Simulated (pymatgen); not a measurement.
# Mg₃Al₁₈V₂ seen with X-rays and with neutrons

Mg₃Al₁₈V₂ (space group Fd3̄m, No. 227); a = 14.465 Å (computed by DFT). The two patterns below are simulations from the same structure, for X-rays of 0.2066 Å and neutrons of 1.225 Å (without magnetic scattering). The axis d doesn’t depend on the wavelength, so lines of the same planes stand at the same place.

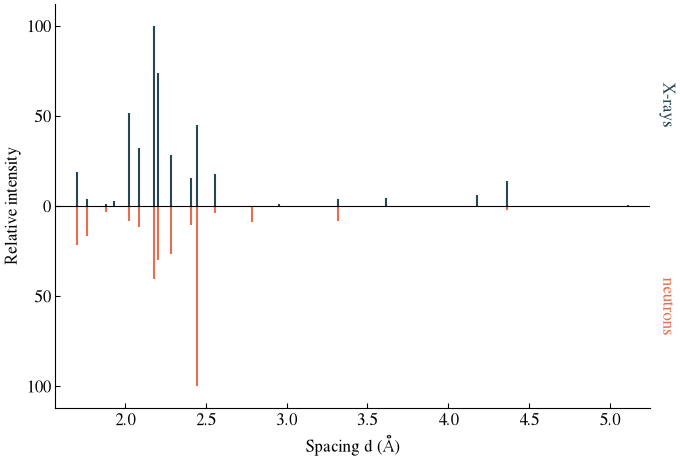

In the range that both cover, (622) (d = 2.181 Å) is the strongest line with X-rays and (531) (d = 2.445 Å) with neutrons. (531) goes from 45 % with X-rays to 100 % with neutrons. (622) goes from 100 % with X-rays to 40 % with neutrons. X-rays scatter from electrons, so V with 23 of them outweighs Mg with 12, and the atoms' scattering falls off towards small d. Neutrons scatter from nuclei, without such a fall-off, and with scattering lengths that have nothing to do with the number of electrons: −0.4 fm for V, 3.4 fm for Al and 5.4 fm for Mg. The negative sign of V means a phase opposite to that of the other nuclei. The X-ray pattern was computed with B factors of 1.1 to 1.5 Å², the neutron pattern with B factors of 1.0 to 1.7 Å². Both patterns are scaled to their strongest line in the range shown; lines under about 2 % are missing. The run says nothing on whether this crystal structure is the stable one.

Run times and hardware (pymatgen, Mg3Al18V2), all on 1 thread of Arm Neoverse N1, shared host:

| run | wall time |
| --- | --- |
| X-ray powder pattern | 3.5 s |
| neutron powder pattern | 3 s |
